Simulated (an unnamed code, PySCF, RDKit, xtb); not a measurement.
# Which structure has the formula AuF?, part 2 of 2

Task: start from the formula AuF, draw up candidate structures, narrow them down in stages, and characterise the one that lies lowest at 298.15 K.

xtb, the unnamed code and PySCF; isolated molecules. Earlier steps stand in the parts before.

### 14 Electronic excitations (TD-CAM-B3LYP/def2-SVPD)

An in-house driver calls PySCF's response routines at TD-CAM-B3LYP/def2-SVPD; it has no typed input.

Output:

```text
coarse grid: 14240 points
cycle   1  E = -234.9167829764  dE = -1.143e+01  |g| = 1.376e+00  |ddm| = 9.870e+00
cycle   2  E = -234.5472655767  dE =  3.695e-01  |g| = 2.089e+00  |ddm| = 3.429e+00
cycle   3  E = -235.3923219645  dE = -8.451e-01  |g| = 5.127e-02  |ddm| = 2.008e+00
cycle   4  E = -235.3924876310  dE = -1.657e-04  |g| = 6.281e-02  |ddm| = 1.151e-01
cycle   5  E = -235.3931359436  dE = -6.483e-04  |g| = 1.347e-02  |ddm| = 4.761e-02
cycle   6  E = -235.3931772210  dE = -4.128e-05  |g| = 3.287e-03  |ddm| = 1.716e-02
cycle   7  E = -235.3931800898  dE = -2.869e-06  |g| = 6.029e-04  |ddm| = 3.832e-03
final grid: 27200 points
cycle   8  E = -235.3931468077  dE = -4.617e-07  |g| = 2.821e-04  |ddm| = 1.951e-03
cycle   9  E = -235.3931469231  dE = -1.154e-07  |g| = 3.087e-04  |ddm| = 1.157e-03
cycle  10  E = -235.3931469519  dE = -2.879e-08  |g| = 1.099e-04  |ddm| = 2.795e-04
cycle  11  E = -235.3931469755  dE = -2.360e-08  |g| = 1.158e-04  |ddm| = 6.243e-04
cycle  12  E = -235.3931469831  dE = -7.671e-09  |g| = 1.812e-05  |ddm| = 3.757e-04
cycle  13  E = -235.3931469833  dE = -1.969e-10  |g| = 6.372e-06  |ddm| = 6.929e-05
converged SCF energy = -235.3931469833

Static polarisability (au): isotropic 27.543, principal 25.664 25.664 31.300

Singlet excitations
state   eV       nm        f      main configurations
  1   2.6365    470.3   0.00801   H->L 0.97
  2   2.7652    448.4   0.00676   H-1->L 0.89
  3   2.7652    448.4   0.00676   H-2->L 0.89
  4   2.9427    421.3   0.00000   H-3->L 0.99
  5   2.9427    421.3   0.00000   H-4->L 0.99
  6   5.3957    229.8   0.00006   H-6->L 0.88
  7   5.3957    229.8   0.00006   H-5->L 0.88
  8   7.0801    175.1   0.10403   H->L+1 0.84

Triplet excitations (Tamm-Dancoff, eV): 1.6507 2.0053 2.0053
```

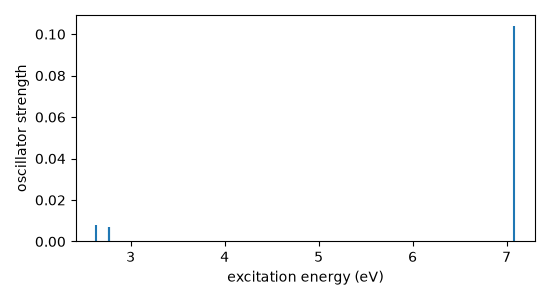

Vertical excitations as sticks.

The roots found:

```tsv
excited state	energy (eV)	strength
1	2.636	0.0080
2	2.765	0.0068
3	2.765	0.0068
4	2.943	0.0000
5	2.943	0.0000
6	5.396	0.0001
7	5.396	0.0001
8	7.080	0.1040
```

### 15 The cation at the same geometry (PBE0/def2-TZVPD)

Input file input.yaml:

```yaml
crystal:
  periodic: [false, false, false]
  atoms:
    - {symbol: Au, position_ang: [0.000000, 0.000000, -0.978000]}
    - {symbol: F, position_ang: [0.000000, 0.000000, 0.978000]}
basis:
  gaussian: {orbitals: def2-TZVPD}
total_charge: 1
magnetization: {spin_polarized: true, initial_magnetization: 1}
hamiltonian: {xc: pbe0}
```

Started as:

```sh
$ dft run input.yaml --threads 1 --pin off --max-ram 2610MiB --events-out events.jsonl --progress --plain --runs-dir runs
```

Output:

```text
Warning: RAYON_NUM_THREADS=1 ignored (pool sized by the plan → 1); use --threads N
Functional definition: PBE0
  name "PBE0"
  parameter a = 0.25
  parameter kappa = 0.804
  parameter beta = 0.06672455060314922
  exchange = (1 - a)*pbe_x(kappa = kappa, mu = beta*pi^2/3) + a*exact_x
  correlation = pbe_c(beta = beta)
608 factors; their error is unknown
mean field evaluation 1: about -6386.5420 eV, gradient 5.7e1 eV
mean field evaluation 2: about -6170.1541 eV, gradient 1.9e2 eV
mean field evaluation 4: about -6395.7966 eV, gradient 1.6e1 eV
mean field evaluation 8: about -6396.6480 eV, gradient 1.9e-1 eV
mean field evaluation 16: about -6396.6944 eV, gradient 5.5e-5 eV
mean field -6396.69440672 eV, -235.0741836118 hartree, gradient 5.9e-6 eV, S^2 0.762594; 1 other end points of the search recorded, 0 dependent functions left out
reference -6396.69443335 eV, -235.0741845902 hartree; 14, 13 occupied and 69, 70 virtual orbitals, 608 factors
Total energy: -6396.69443335 eV, -235.0741845902 hartree
```

Wall time 17 s (1 thread of AMD EPYC (Zen 3), shared host).

Difference from the parent: 11.08 eV.

### 16 The anion at the same geometry (PBE0/def2-TZVPD)

Edit input.yaml of step 15 so:

```diff
@@ -7,4 +7,5 @@
   gaussian: {orbitals: def2-TZVPD}
-total_charge: 1
+total_charge: -1
 magnetization: {spin_polarized: true, initial_magnetization: 1}
 hamiltonian: {xc: pbe0}
+scf: {lower_state_search: "off"}
```

Started as:

```sh
$ dft run input.yaml --threads 1 --pin off --max-ram 2610MiB --events-out events.jsonl --progress --plain --runs-dir runs
```

Output, shortened:

```text
Warning: RAYON_NUM_THREADS=1 ignored (pool sized by the plan → 1); use --threads N
Functional definition: PBE0
  name "PBE0"
[...]
608 factors; their error is unknown
[...]
mean field -6409.76688641 eV, -235.5545883797 hartree, gradient 1.2e-6 eV, S^2 0.755736; 0 other end points of the search recorded, 0 dependent functions left out
reference -6409.76690964 eV, -235.5545892330 hartree; 15, 14 occupied and 68, 69 virtual orbitals, 608 factors
Total energy: -6409.76690964 eV, -235.5545892330 hartree
Checks for a lower state left out: stability, starts, cluster_reference, orbital_swaps, neighbouring_geometries, increment
```

Run time: 5.4 s. Hardware: 1 thread of AMD EPYC (Zen 3), shared host.

Parent less the species with the added electron: 1.99 eV.

### 17 The triplet at the same geometry (PBE0/def2-TZVPD)

Input file input.yaml:

```yaml
crystal:
  periodic: [false, false, false]
  atoms:
    - symbol: Au
      position_ang: [0.000000, 0.000000, -0.978000]
    - symbol: F
      position_ang: [0.000000, 0.000000, 0.978000]
basis:
  gaussian:
    orbitals: def2-TZVPD
hamiltonian:
  xc: {name: PBE0}
total_charge: 0
magnetization:
  spin_polarized: true
  initial_magnetization: 2
```

Started as:

```sh
$ dft run input.yaml --threads 1 --pin off --max-ram 2610MiB --events-out events.jsonl --progress --plain --runs-dir runs
```

Output:

```text
Warning: RAYON_NUM_THREADS=1 ignored (pool sized by the plan → 1); use --threads N
Functional definition: PBE0
  name "PBE0"
  parameter a = 0.25
  parameter kappa = 0.804
  parameter beta = 0.06672455060314922
  exchange = (1 - a)*pbe_x(kappa = kappa, mu = beta*pi^2/3) + a*exact_x
  correlation = pbe_c(beta = beta)
608 factors; their error is unknown
mean field evaluation 1: about -6403.5201 eV, gradient 2.7e1 eV
mean field evaluation 2: about -6367.1725 eV, gradient 1.0e2 eV
mean field evaluation 4: about -6405.9235 eV, gradient 4.1e0 eV
mean field evaluation 8: about -6405.9747 eV, gradient 1.2e-1 eV
mean field evaluation 16: about -6406.0200 eV, gradient 2.1e-4 eV
mean field evaluation 32: about -6405.1446 eV, gradient 7.1e0 eV
mean field -6406.02001614 eV, -235.4168934369 hartree, gradient 6.9e-6 eV, S^2 2.004711; 2 other end points of the search recorded, 0 dependent functions left out
reference -6406.02004678 eV, -235.4168945628 hartree; 15, 13 occupied and 68, 70 virtual orbitals, 608 factors
Total energy: -6406.02004678 eV, -235.4168945628 hartree
```

It took 19 s on 1 thread of AMD EPYC (Zen 3), shared host.

It lies 1.75 eV above the singlet.

### 18 Stability of the closed-shell solution (PBE0/def2-SVP)

Input file mol.xyz:

```xyz
2

Au     0.000000     0.000000    -0.978000
F      0.000000     0.000000     0.978000
```

Input file run.py:

```python
# [F][Au]
from pyscf import gto, dft

mol = gto.Mole()
mol.atom = 'mol.xyz'
mol.basis = 'def2-svp'
mol.verbose = 3
mol.charge = 0
mol.ecp = {'Au': 'def2-svp'}
mol.max_memory = 1860
mol.build()

calc0 = dft.RKS(mol, xc='pbe0')
calc0 = calc0.density_fit(auxbasis='def2-universal-jkfit')
calc0.grids.level = 3
calc0.max_cycle = 100
calc0.kernel()
if not calc0.converged:
    calc0 = calc0.newton().run(calc0.mo_coeff, calc0.mo_occ)

etot = calc0.e_tot
print('E(%s) = %.9f' % ('PBE0', etot))
mo_i, mo_e, stable_i, stable_e = calc0.stability(internal=True, external=True, return_status=True)
print('stable: internal', stable_i, 'external', stable_e)
```

Started as:

```sh
$ OMP_NUM_THREADS=1 python run.py
```

Output:

```text
converged SCF energy = -235.344946731472
E(PBE0) = -235.344946731
<class 'pyscf.df.df_jk.DFRKS'> wavefunction is stable in the internal stability analysis
<class 'pyscf.df.df_jk.DFRKS'> wavefunction is stable in the real -> complex stability analysis
<class 'pyscf.df.df_jk.DFRKS'> wavefunction is stable in the RHF/RKS -> UHF/UKS stability analysis
stable: internal True external True
```

### 19 What came out

The summary covers parts 1 to 2.

| quantity | value |
| --- | --- |
| lowest structure found | [F][Au], singlet, C∞v |
| next finalist | [F][Au], triplet, 45.4 kcal/mol higher in G |
| share at equilibrium, among the finalists | 100.0 % |
| funnel | 3 starts, 1 minima at GFN2-xTB, 2 screening runs, 2 relaxed, 2 ranked |
| harmonic wavenumbers, lowest and highest (B3LYP-D4/def2-TZVP) | 525 and 525 cm⁻¹ |
| rotational constants, same geometry | 0.2543 cm⁻¹ |
| dipole moment (PBE0/def2-TZVPD) | 4.43 D |
| HOMO energy (PBE0/def2-TZVPD) | -8.37 eV |
| LUMO energy (PBE0/def2-TZVPD) | -4.07 eV |
| HOMO–LUMO gap (PBE0/def2-TZVPD) | 4.30 eV |
| lowest excitation (TD-CAM-B3LYP/def2-SVPD) | 2.64 eV (f = 0.008) |
| lowest triplet excitation, same level, Tamm-Dancoff | 1.65 eV |
| vertical ionisation energy | 11.08 eV |
| vertical electron affinity | 1.99 eV |
| vertical triplet less singlet | +1.75 eV |

The search ends on `[F][Au]`. The margin of 45.4 kcal/mol over the next finalist is beyond the usual error of the last level; it says nothing of structures that weren't ranked. r2SCAN-D4/def2-SVP, B3LYP-D4/def2-TZVP, HF/def2-TZVPP and MP2/def2-TZVPP already put its bonding pattern lowest among the structures in one piece. A large T1 diagnostic among the finalists warns that one reference determinant may not suffice. It concerns: the winner. Spin-orbit coupling, which matters for elements this heavy, is left out. A measured dipole moment is 4.32 D (Liu, Meijer, Perez-Rios, Phys. Chem. Chem. Phys. 22 (2020) 24191). The calculated dipole moment of 4.43 D is off by +0.11 D. Two atoms have one connectivity; only another electronic state could lie lower.
